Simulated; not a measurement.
# BF (singlet): correlated methods under varied settings at distance B1–F2 = 1.117 Å

Aim: run BF (singlet) at one geometry under a spread of methods and options, and see what each costs and gives.

Method: the settings change from run to run; program: unnamed code, Gaussian basis.

32 further runs of the same task are left out: 14 for a known fault of the program, 14 that didn't finish, 4 set aside as unsound or not needed.

## Step 1: What is computed

The geometry derives from a PBE0/def2-TZVP stationary point (not a proven minimum). One bond is set to the value named and the two fragments are kept rigid.

2 atoms, charge 0, spin multiplicity 1.

Atoms are counted from 1 here; the program's logs count them from 0.

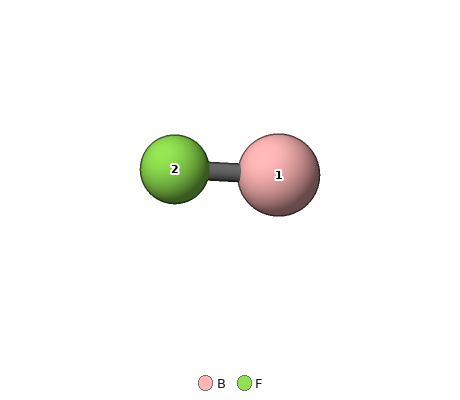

The geometry (boron pink, fluorine green); atoms are numbered from 1 in the order of the file.

## Step 2: CCSDT on UHF/def2-SVP

in.yaml

```yaml
crystal:
  periodic: [false, false, false]
  atoms:
    - {symbol: B, position_ang: [0.000000, 0.000000, 0.000000]}
    - {symbol: F, position_ang: [0.000000, 0.000000, 1.117000]}
basis:
  gaussian: {orbitals: def2-SVP}
magnetization: {spin_polarized: true, initial_magnetization: 0}
correlation: {method: ccsdt, electrons: all}
scf: {omitted_lower_state_checks: [cluster_reference]}
```

Started as:

```
$ dft run in.yaml --threads 1 --pin off --events-out ev --progress --plain --max-ram 2393MiB
```

Output:

```text
Functional definition: HF
  name "HF"
  cite "Fock, Z. Phys. 61, 126 (1930) doi:10.1007/BF01340294"
  parent pbe
  exchange = exact_x
  correlation = 0
these checks for a lower state are left out or cut short: cluster_reference
470 factors; integrals over basis functions are off by at most 2.6e-7 eV
mean field evaluation 1: about -3372.9588 eV, gradient 1.3e1 eV
mean field evaluation 2: about -3372.9624 eV, gradient 1.3e1 eV
mean field evaluation 4: about -3373.5701 eV, gradient 8.1e-1 eV
mean field evaluation 8: about -3373.5748 eV, gradient 3.2e-4 eV
mean field evaluation 16: about -3373.3014 eV, gradient 1.7e0 eV
mean field -3373.57475915 eV, -123.9765857078 hartree, gradient 3.0e-6 eV, S^2 0.000000; 2 other end points of the search recorded, 0 dependent functions left out
reference -3373.57475915 eV, -123.9765857078 hartree; 7, 7 occupied and 21, 21 virtual orbitals, 470 factors
second order -6.67404666 eV of doubles, -0.00000000 eV of singles
cycle   1  -6.80607602 eV  change   -1.3e-1 eV  update   7.8e-2
cycle   2  -7.07281193 eV  change   -2.7e-1 eV  update   3.9e-2
cycle   3  -7.23945661 eV  change   -1.7e-1 eV  update   2.0e-2
cycle   4  -7.22562351 eV  change    1.4e-2 eV  update   4.0e-3
cycle   5  -7.22121280 eV  change    4.4e-3 eV  update   1.7e-3
cycle   6  -7.22291534 eV  change   -1.7e-3 eV  update   5.1e-4
cycle   7  -7.22291801 eV  change   -2.7e-6 eV  update   1.6e-4
cycle   8  -7.22276740 eV  change    1.5e-4 eV  update   5.2e-5
cycle   9  -7.22277013 eV  change   -2.7e-6 eV  update   1.6e-5
cycle  10  -7.22278112 eV  change   -1.1e-5 eV  update   4.7e-6
cycle  11  -7.22277831 eV  change    2.8e-6 eV  update   1.5e-6
cycle  12  -7.22277937 eV  change   -1.1e-6 eV  update   5.6e-7
Total energy: -3380.79753852 eV, -124.2420179539 hartree
Checks for a lower state left out: cluster_reference
```

It took 2.6 s on 1 thread of Intel Xeon Platinum 8488C, shared host.

From the report: ⟨S²⟩ of the determinant 0.000 (pure singlet: 0.00); correlation -7.2228 eV; T1 0.012; largest double amplitude 0.11.

## Step 3: CASCI(2,6)/cc-pVDZ

in.yaml

```yaml
crystal:
  periodic: [false, false, false]
  atoms:
    - {symbol: B, position_ang: [0.000000, 0.000000, 0.000000]}
    - {symbol: F, position_ang: [0.000000, 0.000000, 1.117000]}
basis:
  gaussian: {orbitals: cc-pVDZ}
correlation: {active_space: {window: {electrons: 2, orbitals: 6}, fixed_orbitals: true, states: [{multiplicity: 1, weights: [1, 1]}, {multiplicity: 3, weights: [1]}], root: 0}}
scf: {lower_state_search: off}
```

Same command.

Output:

```text
Functional definition: HF
  name "HF"
  cite "Fock, Z. Phys. 61, 126 (1930) doi:10.1007/BF01340294"
  parent pbe
  exchange = exact_x
  correlation = 0
these checks for a lower state are left out or cut short: stability, starts, cluster_reference, orbital_swaps, neighbouring_geometries, increment
463 factors; integrals over basis functions are off by at most 1.2e-7 eV
mean field evaluation 1: about -3375.6763 eV, gradient 1.8e1 eV
mean field evaluation 2: about -3375.6785 eV, gradient 1.8e1 eV
mean field evaluation 4: about -3376.2752 eV, gradient 1.0e0 eV
mean field evaluation 8: about -3376.2793 eV, gradient 1.5e-4 eV
mean field -3376.27929197 eV, -124.0759754557 hartree, gradient 1.3e-6 eV, S^2 0.000000; 0 other end points of the search recorded, 0 dependent functions left out
reference -3376.27929197 eV, -124.0759754557 hartree; 7, 7 occupied and 21, 21 virtual orbitals, 463 factors
state -3376.89396408 eV, -124.0985642392 hartree
state -3368.98719109 eV, -123.8079956911 hartree
state -3372.80495498 eV, -123.9482959263 hartree
Total energy: -3376.89396408 eV, -124.0985642392 hartree
Checks for a lower state left out: stability, starts, cluster_reference, orbital_swaps, neighbouring_geometries, increment
```

Run time: 0.12 s. Hardware: 1 thread of Intel Xeon Platinum 8488C, shared host.

From the report: 12 determinants; active occupations (of the averaged states) 1.31, 0.68, 0.01, 0.00, 0.00, 0.00.

## Step 4: NEVPT2(6,3)/cc-pVDZ

in.yaml

```yaml
crystal:
  periodic: [false, false, false]
  atoms:
    - {symbol: B, position_ang: [0.000000, 0.000000, 0.000000]}
    - {symbol: F, position_ang: [0.000000, 0.000000, 1.117000]}
basis:
  gaussian: {orbitals: cc-pVDZ}
hamiltonian: {pseudopotentials: {relativity: scalar}}
correlation: {method: sc_nevpt2, electrons: all, active_space: {window: {electrons: 6, orbitals: 3}}}
```

The command is unchanged.

Output:

```text
Functional definition: HF
  name "HF"
  cite "Fock, Z. Phys. 61, 126 (1930) doi:10.1007/BF01340294"
  parent pbe
  exchange = exact_x
  correlation = 0
260 factors; integrals over basis functions are off by at most 5.0e-4 eV
mean field evaluation 1: about -3378.0594 eV, gradient 1.8e1 eV
mean field evaluation 2: about -3378.0616 eV, gradient 1.8e1 eV
mean field evaluation 4: about -3378.6593 eV, gradient 1.0e0 eV
mean field evaluation 8: about -3378.6635 eV, gradient 1.5e-4 eV
mean field -3378.66345901 eV, -124.1635919782 hartree, gradient 1.3e-6 eV, S^2 0.000000; 0 other end points of the search recorded, 0 dependent functions left out
reference -3378.66345901 eV, -124.1635919782 hartree; 7, 7 occupied and 21, 21 virtual orbitals, 260 factors
state -3378.66345901 eV, -124.1635919782 hartree
state -3378.66345901 eV, -124.1635919782 hartree; corrected -3384.88663169 eV, -124.3922893560 hartree
WARN: 3 active orbitals are nearly empty or full. The corrections depend on them more than the energy does, and are more stable in an active space without them
Total energy: -3384.88663169 eV, -124.3922893560 hartree
Relativity: scalar
```

Run time: 0.21 s. Hardware: 1 thread of Intel Xeon Platinum 8488C, shared host.

From the report: 1 determinant; active occupations 2.00, 2.00, 2.00. The report marks this result as in doubt.

## Step 5: CASSCF(6,7)/cc-pVDZ

in.yaml

```yaml
crystal:
  periodic: [false, false, false]
  atoms:
    - {symbol: B, position_ang: [0.000000, 0.000000, 0.000000]}
    - {symbol: F, position_ang: [0.000000, 0.000000, 1.117000]}
basis:
  gaussian: {orbitals: cc-pVDZ}
correlation: {active_space: {window: {electrons: 6, orbitals: 7}, states: [{multiplicity: 1, weights: [0.5, 1, 0.5]}, {multiplicity: 3, weights: [1]}]}}
accuracy: high
output: {forces: true}
```

Launched as before.

Output:

```text
Functional definition: HF
  name "HF"
  cite "Fock, Z. Phys. 61, 126 (1930) doi:10.1007/BF01340294"
  parent pbe
  exchange = exact_x
  correlation = 0
509 factors; integrals over basis functions are off by at most 2.9e-9 eV
mean field evaluation 1: about -3375.6763 eV, gradient 1.8e1 eV
mean field evaluation 2: about -3375.6785 eV, gradient 1.8e1 eV
mean field evaluation 4: about -3376.2752 eV, gradient 1.0e0 eV
mean field evaluation 8: about -3376.2793 eV, gradient 1.5e-4 eV
mean field -3376.27929200 eV, -124.0759754567 hartree, gradient 2.7e-8 eV, S^2 0.000000; 0 other end points of the search recorded, 0 dependent functions left out
reference -3376.27929200 eV, -124.0759754567 hartree; 7, 7 occupied and 21, 21 virtual orbitals, 509 factors
state -3377.84624309 eV, -124.1335598473 hartree
state -3370.75426261 eV, -123.8729343715 hartree
state -3370.40038120 eV, -123.8599294699 hartree
state -3374.29318248 eV, -124.0029872782 hartree
the calculation of the forces begins
Total energy: -3373.05691908 eV, -123.9575554361 hartree
Atom 0 at     0.000000     0.000000     0.000000 Å, force     0.000000    -0.000000   -16.913375 eV/Å
Atom 1 at     0.000000     0.000000     1.117000 Å, force    -0.000000     0.000000    16.913375 eV/Å
Dipole moment:     0.001119     0.002013     0.117653 e Å
```

Run time: 8.5 s. Hardware: 1 thread of Intel Xeon Platinum 8488C, shared host.

From the report: 1,225 determinants; active occupations (of the averaged states) 1.98, 1.98, 1.16, 0.51, 0.35, 0.01, 0.01.

## Step 6: CCSDT/cc-pVDZ

in.yaml

```yaml
crystal:
  periodic: [false, false, false]
  atoms:
    - {symbol: B, position_ang: [0.000000, 0.000000, 0.000000]}
    - {symbol: F, position_ang: [0.000000, 0.000000, 1.117000]}
basis:
  gaussian: {orbitals: cc-pVDZ, point_charges: [{charge: 0.50, position_ang: [3.636, 0.177, -0.099]}]}
magnetization: {spin_polarized: true, initial_magnetization: 0}
hamiltonian: {xc: {name: PBE0}}
correlation: {method: ccsdt, electrons: valence, diis_vectors: 12}
scf: {lower_state_search: light}
output: {forces: true}
```

Launched as before.

Output:

```text
Functional definition: PBE0
  name "PBE0"
  cite "Adamo & Barone, J. Chem. Phys. 110, 6158 (1999) doi:10.1063/1.478522"
  cite "Perdew, Burke & Ernzerhof, Phys. Rev. Lett. 77, 3865 (1996) doi:10.1103/PhysRevLett.77.3865"
  parent pbe
  parameter a = 0.25
  parameter kappa = 0.804
  parameter beta = 0.06672455060314922
  exchange = (1 - a)*pbe_x(kappa = kappa, mu = beta*pi^2/3) + a*exact_x
  correlation = pbe_c(beta = beta)
463 factors; integrals over basis functions are off by at most 1.2e-7 eV
mean field evaluation 1: about -3387.1022 eV, gradient 1.4e1 eV
mean field evaluation 2: about -3387.1000 eV, gradient 1.4e1 eV
mean field evaluation 4: about -3387.6495 eV, gradient 2.0e0 eV
mean field evaluation 8: about -3387.6642 eV, gradient 1.6e-2 eV
a density is far from that of the atoms, so the factors are made again for it
480 factors; integrals over basis functions are off by at most 1.6e-7 eV
mean field evaluation 16: about -3387.6642 eV, gradient 2.0e-6 eV
mean field -3387.66423252 eV, -124.4943643036 hartree, gradient 2.0e-6 eV, S^2 0.000000; 1 other end points of the search recorded, 0 dependent functions left out
2 core orbitals not correlated: weight in the atoms' cores, before any rotation towards them, 1.000 or more for the frozen orbitals, at most 0.000 for the correlated occupied ones
reference -3376.10824913 eV, -124.0696897472 hartree; 5, 5 occupied and 21, 21 virtual orbitals, 480 factors
second order -6.86964995 eV of doubles, -0.12852386 eV of singles
cycle   1  -6.91813525 eV  change    7.4e-2 eV  update   8.4e-2
cycle   2  -7.21655012 eV  change   -3.0e-1 eV  update   4.7e-2
cycle   3  -7.39303579 eV  change   -1.8e-1 eV  update   1.8e-2
cycle   4  -7.37761636 eV  change    1.5e-2 eV  update   4.3e-3
cycle   5  -7.37323722 eV  change    4.4e-3 eV  update   1.9e-3
cycle   6  -7.37483822 eV  change   -1.6e-3 eV  update   5.7e-4
cycle   7  -7.37496223 eV  change   -1.2e-4 eV  update   1.7e-4
cycle   8  -7.37482449 eV  change    1.4e-4 eV  update   5.7e-5
cycle   9  -7.37480604 eV  change    1.8e-5 eV  update   1.9e-5
cycle  10  -7.37481398 eV  change   -7.9e-6 eV  update   5.5e-6
cycle  11  -7.37481560 eV  change   -1.6e-6 eV  update   2.1e-6
cycle  12  -7.37481482 eV  change    7.8e-7 eV  update   7.5e-7
the calculation of the forces begins
mean field evaluation 32: about -3376.1082 eV, gradient 7.4e0 eV
Total energy: -3383.48306395 eV, -124.3407091928 hartree
Atom 0 at     0.000000     0.000000     0.000000 Å, force     0.202931     0.009879   -14.622459 eV/Å
Atom 1 at     0.000000     0.000000     1.117000 Å, force    -0.182465    -0.008882    14.677956 eV/Å
Dipole moment:    -0.094412    -0.004596     0.350154 e Å
```

Run time: 11 s. Hardware: 1 thread of Intel Xeon Platinum 8488C, shared host; peak memory 0.35 GiB.

From the report: ⟨S²⟩ of the determinant 0.000 (pure singlet: 0.00); correlation -7.3748 eV; T1 0.007; largest double amplitude 0.11. The orbitals are Kohn-Sham ones, so correlation energy and T1 don't compare with those on Hartree-Fock orbitals.

## Step 7: The runs in one table

 † marks a result that the program doubts.

| level | correlated | functions | energy (eV) | time |
| --- | --- | --- | --- | --- |
| CCSDT on UHF/def2-SVP | all | 28 | -3380.7975 | 2.6 s |
| CASCI(2,6)/cc-pVDZ (lowest root of an average) |  | 28 | -3376.8940 | 0.12 s |
| NEVPT2(6,3)/cc-pVDZ (relativity set) † | all | 28 | -3384.8866 | 0.21 s |
| CASSCF(6,7)/cc-pVDZ (mean of several states) |  | 28 | -3373.0569 | 8.5 s |
| CCSDT/cc-pVDZ (beside a point charge, on PBE0 orbitals) | valence | 28 | -3383.4831 | 11 s |

## Step 8: Results

| quantity | value |
| --- | --- |
| runs | 5 |
| quickest | CASCI(2,6)/cc-pVDZ (lowest root of an average), 0.12 s |
| slowest | CCSDT/cc-pVDZ (beside a point charge, on PBE0 orbitals), 11 s |

Total energies in different bases, with other cores or another treatment of relativity can't be set against each other. CCSDT/cc-pVDZ (beside a point charge, on PBE0 orbitals) took 92 times as long as CASCI(2,6)/cc-pVDZ (lowest root of an average); the jobs differ in more than the method.
